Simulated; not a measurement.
# Which axis? Three views of TiSb₂

TiSb₂ in the tetragonal space group I4/mcm, a = 6.579 Å and c = 5.672 Å. This is the relaxed structure, by LDA.

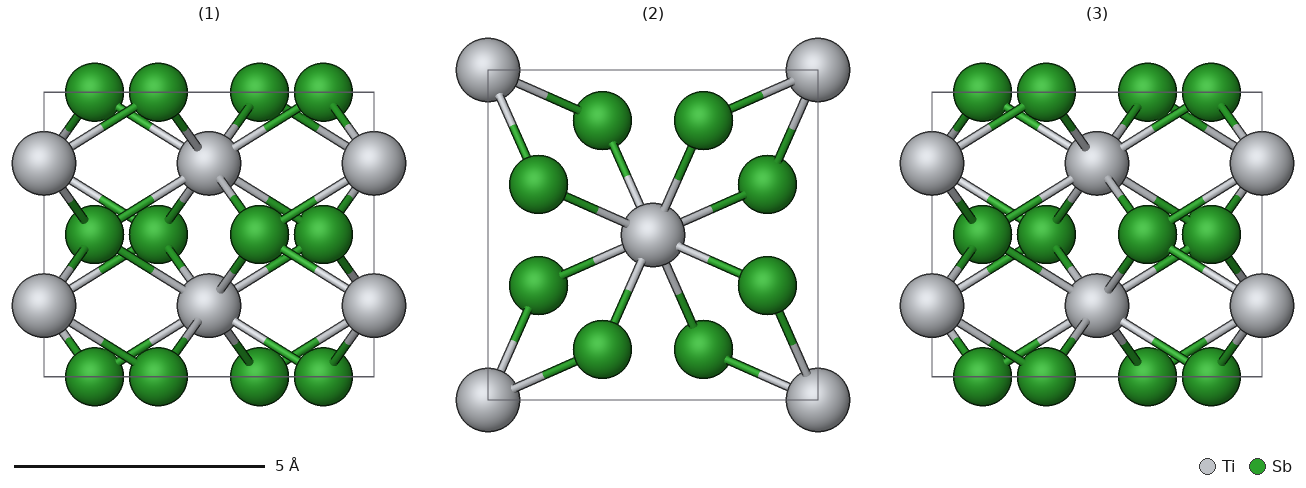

**Which panel looks down c?** Panel (2). Down c the outline of a tetragonal cell is a square, 6.58 Å on a side. The other two show rectangles of 6.58 by 5.67 Å.

Atoms that lie behind one another merge in such a view: the 22 balls drawn show at 18 places down a, 18 places down b and 13 places down c.

Run time: 26 s on 8 threads of Arm Neoverse V1, shared host (cell relaxation, LDA, TiSb2, 6 atoms, k-mesh 8×8×8, cutoff 420 eV).
